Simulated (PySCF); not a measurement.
**BeH2 (beryllium dihydride) at revPBE/aug-cc-pVTZ**

What is the energy change on altering one bond length of BeH2 (beryllium dihydride) at revPBE/aug-cc-pVTZ? 

The results are computed with PySCF 2.14.0.

3 further runs of the same task are left out: 3 set aside as unsound or not needed. Runs told in other sessions of the task aren't counted.

**1. The structure to begin with**

BeH2 has 3 atoms, charge 0, and is taken as a singlet. SMILES: `[BeH2]`. Geometry: a GFN2-xTB relaxation, a rough one for these elements and not checked as a minimum.

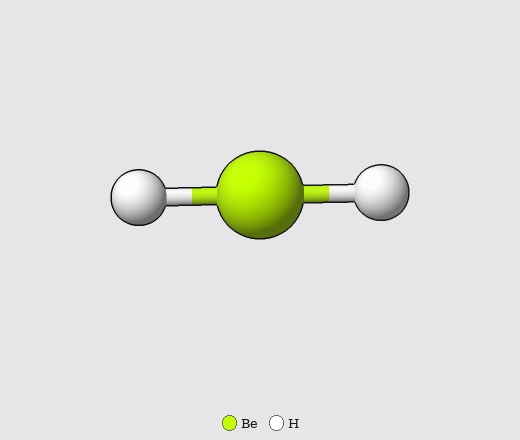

The structure, seen from a chosen angle (beryllium green, hydrogen white).

**2. The energy at revPBE/aug-cc-pVTZ**

File job.py:

```python
from pyscf import gto, dft

mol = gto.Mole()
mol.atom = [
    ('Be', (0.000610, -0.000320, 0.000290)),
    ('H', (0.710620, 0.942160, 0.493580)),
    ('H', (-0.711220, -0.941840, -0.493870)),
]
mol.basis = 'aug-cc-pvtz'
mol.max_memory = 1860
mol.verbose = 3
mol.build()

mf = dft.RKS(mol, xc='revpbe')
mf.conv_tol = 1e-10
mf.grids.level = 5
mf.kernel()
if not mf.converged:
    mf = mf.newton().run(mf.mo_coeff, mf.mo_occ)

e_final = mf.e_tot
print('E(%s) = %.9f' % ('REVPBE', e_final))
```

Started as:

```
$ OMP_NUM_THREADS=1 python job.py
```

The log of the run:

```text
converged SCF energy = -15.902530543228
E(REVPBE) = -15.902530543
```

It took 3.9 s on 1 thread of Arm Neoverse V1, shared host; peak memory 0.42 GiB.

**3. The distorted shape at the same level**

File input.py:

```python
from pyscf import gto, dft

mol = gto.Mole()
mol.atom = '''
Be    -0.851405    -1.131300    -0.591660
H      0.710620     0.942160     0.493580
H     -1.563235    -2.072820    -1.085820
'''
mol.verbose = 4
mol.max_memory = 1860
mol.basis = 'aug-cc-pvtz'
mol.build()

calc0 = dft.RKS(mol, xc='revpbe')
calc0.grids.level = 5
calc0.conv_tol = 1e-10
calc0.kernel()
if not calc0.converged:
    calc0 = calc0.newton().run(calc0.mo_coeff, calc0.mo_occ)

e_final = calc0.e_tot
print('E = %.10f Eh' % e_final)
```

Started as:

```
$ OMP_NUM_THREADS=1 python input.py
```

The log of the run:

```text
PySCF version 2.14.0

[INPUT] num. atoms = 3
[INPUT] num. electrons = 6
[INPUT] charge = 0
[INPUT] spin (= nelec alpha-beta = 2S) = 0
[INPUT] symmetry False subgroup None
[INPUT] Mole.unit = angstrom
[INPUT] Symbol           X                Y                Z      unit          X                Y                Z       unit  Magmom
[INPUT]  1 Be    -0.851405000000  -1.131300000000  -0.591660000000 AA   -1.608922271085  -2.137847164720  -1.118075358860 Bohr   0.0
[INPUT]  2 H      0.710620000000   0.942160000000   0.493580000000 AA    1.342877178638   1.780424365520   0.932731020563 Bohr   0.0
[INPUT]  3 H     -1.563235000000  -2.072820000000  -1.085820000000 AA   -2.954086018334  -3.917062105521  -2.051902420575 Bohr   0.0

nuclear repulsion = 2.53577187453084
number of shells = 31
number of NR pGTOs = 109
number of NR cGTOs = 92
basis = aug-cc-pvtz
ecp = {}

******** <class 'pyscf.dft.rks.RKS'> ********
method = RKS
initial guess = minao
damping factor = 0
level_shift factor = 0
DIIS = <class 'pyscf.scf.diis.CDIIS'>
diis_start_cycle = 1
diis_space = 8
diis_damp = 0
SCF conv_tol = 1e-10
SCF conv_tol_grad = None
SCF max_cycles = 50
direct_scf = True
direct_scf_tol = 1e-13
XC library pyscf.dft.libxc version 7.0.0
    S. Lehtola, C. Steigemann, M. J.T. Oliveira, and M. A.L. Marques.,  SoftwareX 7, 1–5 (2018)
XC functionals = revpbe
    Y. Zhang and W. Yang.,  Phys. Rev. Lett. 80, 890 (1998)
    J. P. Perdew, K. Burke, and M. Ernzerhof.,  Phys. Rev. Lett. 77, 3865 (1996)
    J. P. Perdew, K. Burke, and M. Ernzerhof.,  Phys. Rev. Lett. 78, 1396 (1997)
radial grids:
    Treutler-Ahlrichs [JCP 102, 346 (1995); DOI:10.1063/1.469408] (M4) radial grids

becke partition: Becke, JCP 88, 2547 (1988); DOI:10.1063/1.454033
pruning grids: <function nwchem_prune>
grids dens level: 5
symmetrized grids: False
atomic radii adjust function: <function treutler_atomic_radii_adjust>
small_rho_cutoff = 0
Set gradient conv threshold to 1e-05
Initial guess from minao.
tot grids = 89200
init E= -15.6559395765258
  HOMO = -0.220367909940911  LUMO = -0.122161052454675  gap/eV = 2.67234
cycle= 1 E= -15.7380807263696  delta_E= -0.0821  |g|= 0.235  |ddm|= 1.02
  HOMO = -0.206995281737057  LUMO = -0.126294816119653  gap/eV = 2.19597
cycle= 2 E= -15.4987704764542  delta_E= 0.239  |g|= 0.424  |ddm|= 0.925
  HOMO = -0.204931988202485  LUMO = -0.104366334440653  gap/eV = 2.73653
cycle= 3 E= -15.7590553264293  delta_E= -0.26  |g|= 0.142  |ddm|= 0.865
  HOMO = -0.199119103439478  LUMO = -0.111369681098092  gap/eV = 2.38778
cycle= 4 E= -15.7780616542295  delta_E= -0.019  |g|= 0.0281  |ddm|= 0.175
  HOMO = -0.209282187984339  LUMO = -0.121783614375103  gap/eV = 2.38096
cycle= 5 E= -15.7776297138304  delta_E= 0.000432  |g|= 0.0334  |ddm|= 0.0448
  HOMO = -0.207317247123847  LUMO = -0.121115074762578  gap/eV = 2.34568
cycle= 6 E= -15.7784406241082  delta_E= -0.000811  |g|= 0.0145  |ddm|= 0.0266
  HOMO = -0.207031667545937  LUMO = -0.121352247065616  gap/eV = 2.33146
cycle= 7 E= -15.778589140666  delta_E= -0.000149  |g|= 0.00624  |ddm|= 0.0105
  HOMO = -0.206755654777579  LUMO = -0.12132450620399  gap/eV = 2.32470
cycle= 8 E= -15.7786210133359  delta_E= -3.19e-05  |g|= 0.00134  |ddm|= 0.00582
  HOMO = -0.206663766762392  LUMO = -0.121295339586807  gap/eV = 2.32299
cycle= 9 E= -15.7786225378918  delta_E= -1.52e-06  |g|= 6.11e-05  |ddm|= 0.00151
  HOMO = -0.206664233299565  LUMO = -0.121297855810511  gap/eV = 2.32294
cycle= 10 E= -15.7786225410112  delta_E= -3.12e-09  |g|= 4.71e-06  |ddm|= 7.43e-05
  HOMO = -0.206663896050653  LUMO = -0.121297354617651  gap/eV = 2.32294
cycle= 11 E= -15.7786225410297  delta_E= -1.84e-11  |g|= 5.5e-07  |ddm|= 6.57e-06
  HOMO = -0.206663767579368  LUMO = -0.121297323008053  gap/eV = 2.32294
Extra cycle  E= -15.7786225410262  delta_E= 3.52e-12  |g|= 2.17e-06  |ddm|= 3.14e-06
converged SCF energy = -15.7786225410262
E = -15.7786225410 Eh
```

Wall time 6 s (1 thread of Arm Neoverse V1, shared host); peak memory 0.42 GiB.

**4. Outcome**

Level: revPBE/aug-cc-pVTZ.

| quantity | value |
| --- | --- |
| first shape: total energy | -15.90253 Eh |
| first shape: dipole moment | 0.00 D |
| first shape: HOMO energy | -7.57 eV |
| first shape: LUMO energy | -1.49 eV |
| first shape: HOMO–LUMO gap | 6.08 eV |
| distorted shape: total energy | -15.77862 Eh |
| distorted shape: dipole moment | 2.52 D |
| distorted shape: HOMO energy | -5.62 eV |
| distorted shape: LUMO energy | -3.30 eV |
| distorted shape: HOMO–LUMO gap | 2.32 eV |
| energy change with the Be1–H2 bond stretched from 1.279 to 2.814 Å | 3.372 eV |

**Reading.** One bond (distorted shape) is far stretched, which a spin-restricted single reference describes badly; a broken-symmetry solution may lie lower. With the Be1–H2 bond stretched from 1.279 to 2.814 Å the energy rises by 3.37 eV (78 kcal/mol). The first shape isn't relaxed at this level, so the change isn't measured from a minimum. A restricted reference can't describe the breaking bond well at this length. Mulliken charges (first shape) run from -0.29 on Be1 to +0.14 on H2; in a basis this large or diffuse they mean little. Mulliken charges (distorted shape) run from -0.22 on H2 to +0.17 on H3; in a basis this large or diffuse they mean little.
